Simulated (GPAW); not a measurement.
**AlN: what the settings do to the optical spectrum**

Settings are changed, step by step, from a base run on AlN.

Main program and level: GPAW 26.7.0; DFT, LDA, plane-wave PAW (GPAW data sets), scalar-relativistic, RPA, optical limit.

## (1) Starting point

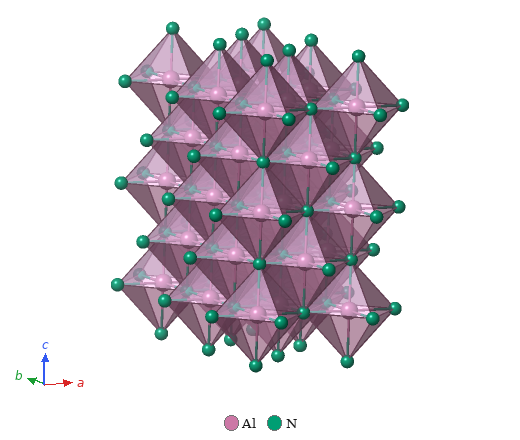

The cell as given, slightly off an axis (aluminium pink, nitrogen teal). 1×2×2 cells are drawn. This picture shows the conventional cell, with its axes. Some periodic images of atoms are drawn too.

## (2) Ground state

The self-consistent density comes first; it also tells whether there is a gap, which decides the occupations and the need for a Drude term.

This step: DFT, LDA, plane-wave PAW (GPAW data sets), scalar-relativistic, ground state (GPAW 26.7.0).

Contents of gs.py:

```python
from ase import Atoms
from ase.dft.bandgap import bandgap
from gpaw import GPAW, PW, FermiDirac

atoms = Atoms(['Al', 'N'],
              cell=[[0.000000000000, 1.978000000000, 1.978000000000],
                    [1.978000000000, 0.000000000000, 1.978000000000],
                    [1.978000000000, 1.978000000000, 0.000000000000]],
              scaled_positions=[[0.000000000000, 0.000000000000, 0.000000000000],
                                [0.500000000000, 0.500000000000, 0.500000000000]],
              pbc=[True, True, True])
atoms.calc = GPAW(mode=PW(400), xc='LDA', kpts={'size': (10, 10, 10), 'gamma': True},
                  occupations=FermiDirac(0.05), maxiter=150, txt='gs.txt')
print('energy (eV)', atoms.get_potential_energy())
print('Fermi level (eV)', atoms.calc.get_fermi_level())
print('valence electrons', atoms.calc.get_number_of_electrons())
print('gap (eV)', bandgap(atoms.calc, output=None)[0])
print('direct gap (eV)', bandgap(atoms.calc, direct=True, output=None)[0])
atoms.calc.write('gs.gpw')
```

Started as:

```bash
> OMP_NUM_THREADS=1 python gs.py
```

Numbers of over 12 decimals in the logs are rounded to 6 here.

The log of the run:

```text
__  _  _
 | _ |_)|_||  |
 |__||  | ||/\| - 26.7.0

Versions:
  Python: 3.12.14
  ASE:    3.29.0
  Numpy:  2.5.5
  Scipy:  1.18.1
  Libxc:  7.0.0

Input parameters:
  mode=PW(ecut=400.0),
  kpts=MonkhorstPack(size=(10, 10, 10), gamma=True),
  maxiter=150,
  occupations=Occupations(name='fermi-dirac', width=0.05, fixmagmom=False),
  xc=XC(name='LDA')

Diagonalizing LCAO Hamiltonian
Converting LCAO to pw mode

[...]
|          6 |        30.420 |     0.000 |
|          7 |        30.420 |     0.000 |

Gap: 4.903 eV
Transition (v -> c):
  (s=0, k=0, n=3, [0.00, 0.00, 0.00]) -> (s=0, k=41, n=4, [0.50, 0.50, 0.00])
Direct/indirect transitions are different
Direct gap: 6.283 eV
Transition at: (s=0, k=0, n=3, [0.00, 0.00, 0.00])

--- standard output ---
energy (eV) -14.162776
Fermi level (eV) 12.098095
valence electrons 8.0
gap (eV) 4.902510
direct gap (eV) 6.283445
[key lines of the parts left out:]
Converged in 8 steps
Free energy:     -14.162776
dipole moment: (-6.744142, -6.744142, -6.744142)  # |e|*Ang
```

It took 3.1 s on 1 thread of Arm Neoverse V2, shared host; peak memory 0.12 GiB.

Read-outs, printed or worked out from the files:

- energy: -14.16 eV
- Fermi energy: 12.10 eV
- gap on the k-mesh: 4.903 eV
- direct gap on the mesh: 6.283 eV
- electrons: 8

There is a gap, 4.90 eV on this mesh (points off the mesh can give less), so no carriers' term is needed.

## (3) Bands for the response

At the fixed density, many empty bands are solved on the mesh of the response, since the spectrum sums over them.

This step: DFT, LDA, plane-wave PAW (GPAW data sets), scalar-relativistic, bands at fixed density (GPAW 26.7.0).

Contents of nscf.py:

```python
from ase.dft.bandgap import bandgap
from gpaw import GPAW, FermiDirac

calc = GPAW('gs.gpw').fixed_density(kpts={'size': (16, 16, 16), 'gamma': True}, nbands=21, convergence={'bands': 15},
                                    occupations=FermiDirac(0.001), txt='nscf.txt')
print('gap (eV)', bandgap(calc, output=None)[0])
print('direct gap (eV)', bandgap(calc, direct=True, output=None)[0])
print('top band over the Fermi level (eV)', min(calc.get_eigenvalues(kpt=k)[14] for k in range(len(calc.get_ibz_k_points()))) - calc.get_fermi_level())
calc.write('full.gpw', mode='all')
```

Started as:

```bash
> OMP_NUM_THREADS=1 python nscf.py
```

The log of the run:

```text
Diagonalizing LCAO Hamiltonian
Converting LCAO to pw mode
convergence criteria:
- Maximum integral of absolute [eigenst]ate change: 4e-08 eV^2 / valence electron
maximum number of iterations: 150

SCF iterations
|iter     |      energy | eigst |  dens |
|iter:   1||             | +2.86 |       |
|iter:   2||             | +0.96 |       |
|iter:   3||             | -1.61 |       |
|iter:   4||             | -3.63 |       |
|iter:   5||             | -5.96 |       |
|iter:   6||             | -7.37 |       |
|iter:   7||             | -8.40c|       |
SCF steps: 7
  __  _  _
 | _ |_)|_||  |
 |__||  | ||/\| - 26.7.0

Versions:
  Python: 3.12.14
  ASE:    3.29.0
  Numpy:  2.5.5
  Scipy:  1.18.1
  Libxc:  7.0.0

Input parameters:
  mode=PW(ecut=400.0),
  convergence={'bands': 15},
  gpts=array([14, 14, 14]),
  kpts=MonkhorstPack(size=(16, 16, 16), gamma=True),
  maxiter=150,
  nbands=21,
  occupations=Occupations(name='fermi-dirac', width=0.001, fixmagmom=False),
  parallel={},
  xc=XC(name='LDA')

--- standard output ---
gap (eV) 4.902510
direct gap (eV) 6.283445
top band over the Fermi level (eV) 29.308900
```

Elapsed: 12 s, on 1 thread; peak memory 0.14 GiB.

## (4) Dielectric function, RPA

Transitions between filled and empty bands, summed over the zone, give the optical response, so mesh, band count and broadening shape it.

The induced potential is part of this response.

This step: DFT, LDA, plane-wave PAW (GPAW data sets), scalar-relativistic, RPA, optical limit (GPAW 26.7.0).

Contents of df.py:

```python
from gpaw.response.df import DielectricFunction

df = DielectricFunction('full.gpw', frequencies={'type': 'nonlinear', 'domega0': 0.03, 'omega2': 8},
                        ecut=80,
                        eta=0.2,
                        nbands=15,
                        txt='df.txt')
for direction in ['x']:
    df.get_dielectric_function(xc='RPA', direction=direction, filename=f'df_{direction}.csv')
```

Started as:

```bash
> OMP_NUM_THREADS=1 python df.py
```

The log of the run:

```text
Using integrator: PointIntegrator
NonLinearFrequencyDescriptor(from 0.000 to 55.235 eV, 478 points)
Nonperiodic BCs:  [False False False]
Using integrator: PointIntegrator
NonLinearFrequencyDescriptor(from 0.000 to 55.235 eV, 478 points)
Nonperiodic BCs:  [False False False]

Calculating chi0 body with:
    Ground state adapter containing:
    Number of spins: 1
    Number of kpoints: 4096
    Number of irreducible kpoints: 145
    Number of completely occupied states: 4
    Number of partially occupied states: 4

    Linear response parametrization:
    q_c: [0.0, 0.0, 0.0]
[...]
Calculating chi0 optical extensions with:
    Ground state adapter containing:
    Number of spins: 1
    Number of kpoints: 4096
    Number of irreducible kpoints: 145
    Number of completely occupied states: 4
    Number of partially occupied states: 4

    Linear response parametrization:
    Number of frequency points: 478
    Planewave cutoff: 80.0
    Number of bands: 15
    Number of planewaves: 27
    Broadening (eta): 0.2
Integrating chi0 head and wings.

Symmetries of q_c:
    Direct symmetries (Uq -> q): 48
    Indirect symmetries (TUq -> q): 0
In total 48 allowed symmetries.

145 groups of equivalent kpoints. 96.4599609375% reduction.

Integral kind: spectral function wings
```

Wall time 3.3 s (1 thread); peak memory 0.21 GiB.

Read-outs, printed or worked out from the files:

- electronic dielectric constant ε∞, mean over x, y and z (by symmetry where fewer were run): 4.905
- main peak of Im epsilon, first axis: 9.519 eV

The Im ε, E ∥ x has structure finer than the step of the table below, so its rows give means over 1 eV, whole bins alone (the curve runs from 0 to 15.0 eV). Peaks (eV: height): 9.5: 15.6.

Values under the direct gap are tails of Lorentzian lines. Im ε, E ∥ x against photon energy; means over each step:

```
photon energy (eV)  Im ε, E ∥ x
                 1       0.0156
                 2       0.0336
                 3       0.0574
                 4       0.0939
                 5        0.162
                 6        0.378
                 7         1.45
                 8         6.58
                 9         12.9
                10         9.73
                11         5.85
                12         4.31
                13         5.12
                14         4.38
```

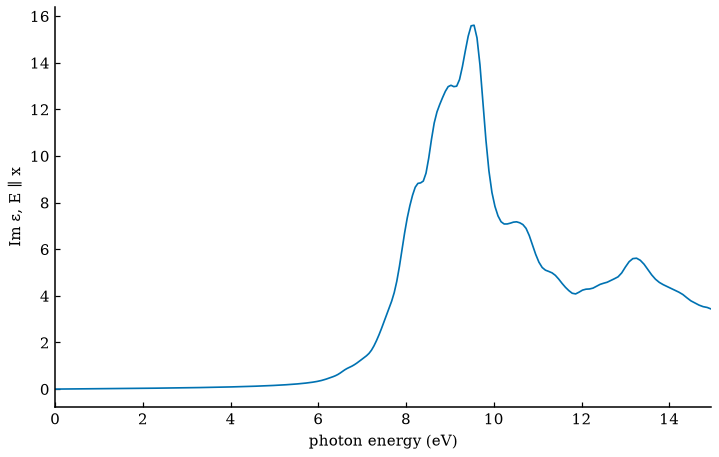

Im ε, E ∥ x, plotted against photon energy.

## (5) Tetrahedron sum

Tetrahedron integration interpolates energies linearly between mesh points.

Edit df.py of step 4 so:

```diff
@@ -6,2 +6,3 @@
                         nbands=15,
+                        integrationmode='tetrahedron integration',
                         txt='df.txt')
```

Started as:

```bash
> OMP_NUM_THREADS=1 python df.py
```

The log of the run:

```text
Using integrator: TetrahedronIntegrator
NonLinearFrequencyDescriptor(from 0.000 to 55.235 eV, 478 points)
Nonperiodic BCs:  [False False False]
Using integrator: TetrahedronIntegrator
NonLinearFrequencyDescriptor(from 0.000 to 55.235 eV, 478 points)
Nonperiodic BCs:  [False False False]

Calculating chi0 body with:
    Ground state adapter containing:
    Number of spins: 1
    Number of kpoints: 4096
    Number of irreducible kpoints: 145
    Number of completely occupied states: 4
    Number of partially occupied states: 4

    Linear response parametrization:
[...]
Calculating chi0 optical extensions with:
    Ground state adapter containing:
    Number of spins: 1
    Number of kpoints: 4096
    Number of irreducible kpoints: 145
    Number of completely occupied states: 4
    Number of partially occupied states: 4

    Linear response parametrization:
    Number of frequency points: 478
    Planewave cutoff: 80.0
    Number of bands: 15
    Number of planewaves: 27
    Broadening (eta): 0.2
Integrating chi0 head and wings.

Symmetries of q_c:
    Direct symmetries (Uq -> q): 48
    Indirect symmetries (TUq -> q): 0
In total 48 allowed symmetries.

145 groups of equivalent kpoints. 96.4599609375% reduction.
```

Elapsed: 5 s, on 1 thread; peak memory 0.22 GiB.

This step gave:

* electronic dielectric constant ε∞, mean over x, y and z (by symmetry where fewer were run): 4.885
* main peak of Im epsilon, first axis: 9.399 eV

The tetrahedron sum gives smoother curves; where it departs from the point sum, at least one of the two isn't converged on this mesh.

The Im ε has structure finer than the step of the table below, so its rows give means over 1 eV, whole bins alone (the curve runs from 0 to 15.0 eV). Peaks (eV: height): base run 9.5: 15.6; tetrahedron sum 9.4: 15.3.

The runs together. The Im ε by photon energy; means over each step:

```
photon energy (eV)  base run  tetrahedron sum
                 1    0.0156           0.0152
                 2    0.0336           0.0326
                 3    0.0574           0.0555
                 4    0.0939           0.0901
                 5     0.162            0.153
                 6     0.378            0.327
                 7      1.45             1.21
                 8      6.58             5.84
                 9      12.9             12.9
                10      9.73             10.7
                11      5.85             5.63
                12      4.31             4.45
                13      5.12             5.07
                14      4.38             4.48
```

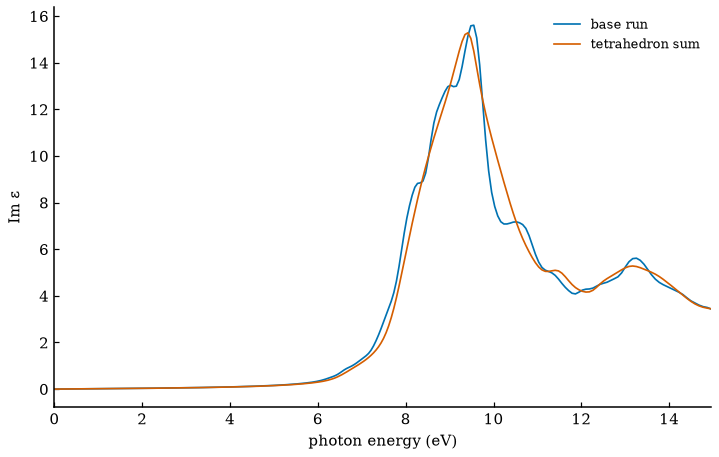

Im ε against photon energy.

ε∞ goes from 4.91 to 4.88 and the main peak goes from 9.52 to 9.40 eV, at about the same cost with the bands' step included (this step alone took 5 s, against 3.3 s).

## (6) Another setting tried

In this try the input is made faulty on purpose, to show what that does.

Edit df.py of step 5 so:

```diff
@@ -5,4 +5,3 @@
                         eta=0.2,
-                        nbands=15,
-                        integrationmode='tetrahedron integration',
+                        nbands=75,
                         txt='df.txt')
```

Started as:

```bash
> OMP_NUM_THREADS=1 python df.py
```

The log of the run:

```text

--- standard output ---
[traceback left out]
AssertionError: (75, 21)
```

Wall time 1.1 s (1 thread); peak memory 0.11 GiB.

The run ended with an error.

The fault put into the input: more bands than the ground-state file holds.

The cure is to go back to the base run's input.

## (7) ALDA kernel

The adiabatic LDA kernel adds short-range exchange and correlation to the response; in crystals it binds no excitons.

This step: DFT, LDA, plane-wave PAW (GPAW data sets), scalar-relativistic, linear-response TDDFT with the ALDA kernel, optical limit (GPAW 26.7.0).

Contents of df.py:

```python
from gpaw.response.df import DielectricFunction

df = DielectricFunction('full.gpw', frequencies={'type': 'nonlinear', 'domega0': 0.03, 'omega2': 8},
                        ecut=80,
                        eta=0.2,
                        nbands=15,
                        txt='df.txt')
for direction in ['x']:
    df.get_dielectric_function(xc='ALDA', direction=direction, filename=f'df_{direction}.csv')
```

Started as:

```bash
> OMP_NUM_THREADS=1 python df.py
```

The log of the run:

```text
Using integrator: PointIntegrator
NonLinearFrequencyDescriptor(from 0.000 to 55.235 eV, 478 points)
Nonperiodic BCs:  [False False False]
Using integrator: PointIntegrator
NonLinearFrequencyDescriptor(from 0.000 to 55.235 eV, 478 points)
Nonperiodic BCs:  [False False False]

Calculating chi0 body with:
    Ground state adapter containing:
    Number of spins: 1
    Number of kpoints: 4096
    Number of irreducible kpoints: 145
    Number of completely occupied states: 4
    Number of partially occupied states: 4

    Linear response parametrization:
    q_c: [0.0, 0.0, 0.0]
[...]
Calculating chi0 optical extensions with:
    Ground state adapter containing:
    Number of spins: 1
    Number of kpoints: 4096
    Number of irreducible kpoints: 145
    Number of completely occupied states: 4
    Number of partially occupied states: 4

    Linear response parametrization:
    Number of frequency points: 478
    Planewave cutoff: 80.0
    Number of bands: 15
    Number of planewaves: 27
    Broadening (eta): 0.2
Integrating chi0 head and wings.

Symmetries of q_c:
    Direct symmetries (Uq -> q): 48
    Indirect symmetries (TUq -> q): 0
In total 48 allowed symmetries.

145 groups of equivalent kpoints. 96.4599609375% reduction.

Integral kind: spectral function wings
```

The job ended after 3.6 s (1 thread; peak memory 0.3 GiB).

Numbers from this step:

- electronic dielectric constant ε∞, mean over x, y and z (by symmetry where fewer were run): 5.060
- main peak of Im epsilon, first axis: 9.462 eV

The Im ε has structure finer than the step of the table below, so its rows give means over 1 eV, whole bins alone (the curve runs from 0 to 15.0 eV). Peaks (eV: height): base run 9.5: 15.6; ALDA kernel 9.5: 15.9.

The runs together. The Im ε by photon energy; means over each step:

```
photon energy (eV)  base run  ALDA kernel
                 1    0.0156       0.0167
                 2    0.0336       0.0359
                 3    0.0574       0.0614
                 4    0.0939        0.101
                 5     0.162        0.175
                 6     0.378        0.416
                 7      1.45         1.64
                 8      6.58         7.57
                 9      12.9         14.0
                10      9.73         9.39
                11      5.85         5.75
                12      4.31         4.41
                13      5.12         5.41
                14      4.38         4.51
```

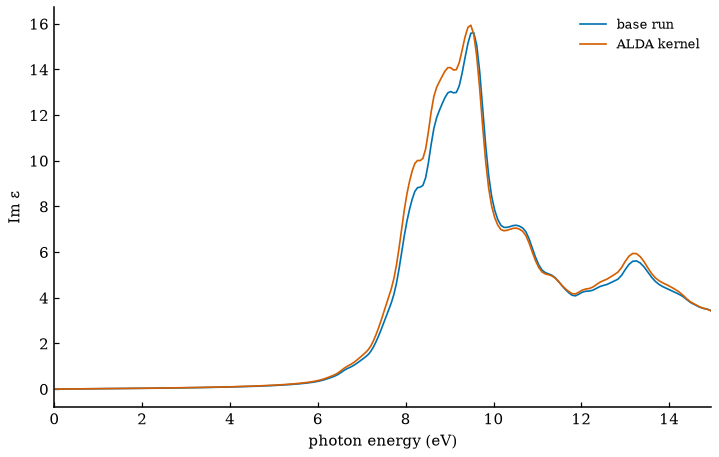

Im ε, plotted against photon energy.

ε∞ goes from 4.91 to 5.06 and the main peak goes from 9.52 to 9.46 eV, at about the same cost with the bands' step included (this step alone took 3.6 s, against 3.3 s).

## (8) Local-field cutoff, 20 eV

The size of the dielectric matrix is changed.

This step: DFT, LDA, plane-wave PAW (GPAW data sets), scalar-relativistic, RPA, optical limit (GPAW 26.7.0).

Contents of df.py:

```python
from gpaw.response.df import DielectricFunction

df = DielectricFunction('full.gpw', frequencies={'type': 'nonlinear', 'domega0': 0.03, 'omega2': 8},
                        ecut=20,
                        eta=0.2,
                        nbands=15,
                        txt='df.txt')
for direction in ['x']:
    df.get_dielectric_function(xc='RPA', direction=direction, filename=f'df_{direction}.csv')
```

Started as:

```bash
> OMP_NUM_THREADS=1 python df.py
```

The log of the run:

```text
Using integrator: PointIntegrator
NonLinearFrequencyDescriptor(from 0.000 to 55.235 eV, 478 points)
Nonperiodic BCs:  [False False False]
Using integrator: PointIntegrator
NonLinearFrequencyDescriptor(from 0.000 to 55.235 eV, 478 points)
Nonperiodic BCs:  [False False False]

Calculating chi0 body with:
    Ground state adapter containing:
    Number of spins: 1
    Number of kpoints: 4096
    Number of irreducible kpoints: 145
    Number of completely occupied states: 4
    Number of partially occupied states: 4

    Linear response parametrization:
    q_c: [0.0, 0.0, 0.0]
[...]
Calculating chi0 optical extensions with:
    Ground state adapter containing:
    Number of spins: 1
    Number of kpoints: 4096
    Number of irreducible kpoints: 145
    Number of completely occupied states: 4
    Number of partially occupied states: 4

    Linear response parametrization:
    Number of frequency points: 478
    Planewave cutoff: 20.0
    Number of bands: 15
    Number of planewaves: 1
    Broadening (eta): 0.2
Integrating chi0 head and wings.

Symmetries of q_c:
    Direct symmetries (Uq -> q): 48
    Indirect symmetries (TUq -> q): 0
In total 48 allowed symmetries.

145 groups of equivalent kpoints. 96.4599609375% reduction.

Integral kind: spectral function wings
```

Elapsed: 3 s, on 1 thread; peak memory 0.19 GiB.

This step gave:

- electronic dielectric constant ε∞, mean over x, y and z (by symmetry where fewer were run): 5.234
- main peak of Im epsilon, first axis: 9.460 eV

The local-field cutoff is low, so local fields may not be converged.

The Im ε has structure finer than the step of the table below, so its rows give means over 1 eV, whole bins alone (the curve runs from 0 to 15.0 eV). Peaks (eV: height): base run 9.5: 15.6; local-field cutoff, 20 eV 9.5: 16.6, 13.1: 7.46.

The runs together. The Im ε by photon energy; means over each step:

```
photon energy (eV)  base run  local-field cutoff, 20 eV
                 1    0.0156                     0.0173
                 2    0.0336                     0.0372
                 3    0.0574                     0.0636
                 4    0.0939                      0.104
                 5     0.162                      0.179
                 6     0.378                      0.414
                 7      1.45                       1.58
                 8      6.58                       7.37
                 9      12.9                       14.6
                10      9.73                       10.0
                11      5.85                       6.65
                12      4.31                       5.62
                13      5.12                       6.87
                14      4.38                       4.56
```

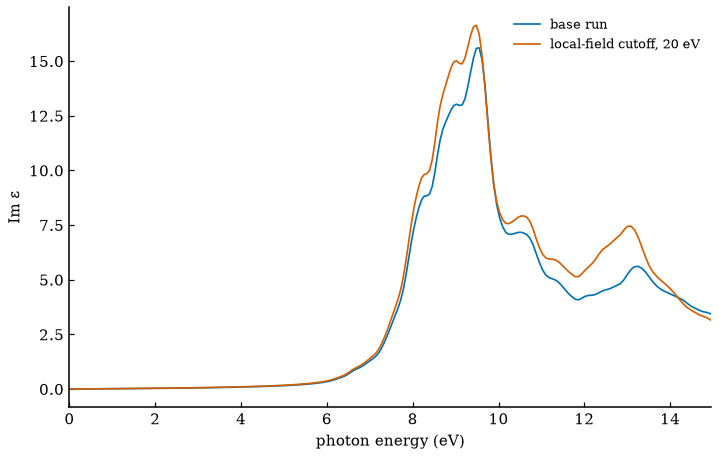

Im ε, plotted against photon energy.

ε∞ goes from 4.91 to 5.23 and the main peak goes from 9.52 to 9.46 eV, at about the same cost with the bands' step included (this step alone took 3 s, against 3.3 s).

## (9) Cost and result

Missteps, static runs and runs along another axis are left out of this table.

Times include the step that made the bands; memory is that of the last step alone.

Times are for 1 thread of Arm Neoverse V2, shared host. The runs compared:

```
no.                        run  electronic dielectric constant ε∞, mean over x, y and z (by symmetry where fewer were run)  main peak of Im epsilon, first axis (eV)  time  memory (GiB)
  1   dielectric function, RPA                                                                                       4.905                                     9.519  15 s          0.21
  2            tetrahedron sum                                                                                       4.885                                     9.399  17 s          0.22
  3                ALDA kernel                                                                                       5.060                                     9.462  16 s           0.3
  4  local-field cutoff, 20 eV                                                                                       5.234                                     9.460  15 s          0.19
```

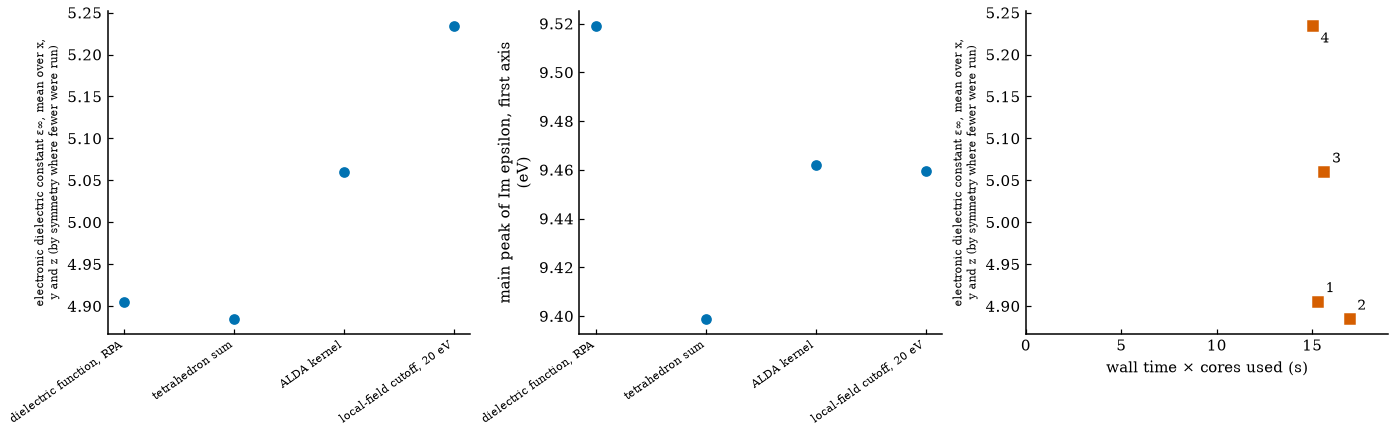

The series as plots; the last panel sets the first result against cost, with the runs numbered as in the table.

## (10) Summary of results

| Property | Result |
| --- | --- |
| electronic dielectric constant ε∞, mean over x, y and z (by symmetry where fewer were run) (RPA) | 4.91 |
| main peak of Im epsilon, first axis | 9.52 eV |

**Reading.** ε∞, missteps apart, moves most in “local-field cutoff, 20 eV” (+7 %) and “ALDA kernel” (+3 %). It changes by under 1 % in “tetrahedron sum”. On the mesh the gap is 4.90 eV and the least direct gap 6.28 eV, so on this mesh the band edges lie at different points. Across the runs of step 9 the electronic dielectric constant ε∞, mean over x, y and z (by symmetry where fewer were run) runs from 4.88 (tetrahedron sum) to 5.23 (local-field cutoff, 20 eV). In the base spectrum excitons and phonon-assisted transitions are missing; LDA gaps are as a rule too small, which pulls the onset down and ε∞ up. The sum runs over mesh points, so small or evenly spaced maxima can still be ripples of the mesh.

[Machine, clock and banner lines and Python warnings are left out of the logs.]

[Logs are printed without paths, hosts, clocks, repeated set-up lines and the standing remarks that a program may print on its own settings, such as how far it seeks lower states.]

[Hosts, paths, dates, database ids (printed as entryN), source tags and the programs' standing remarks are cut or masked in the printed files.]
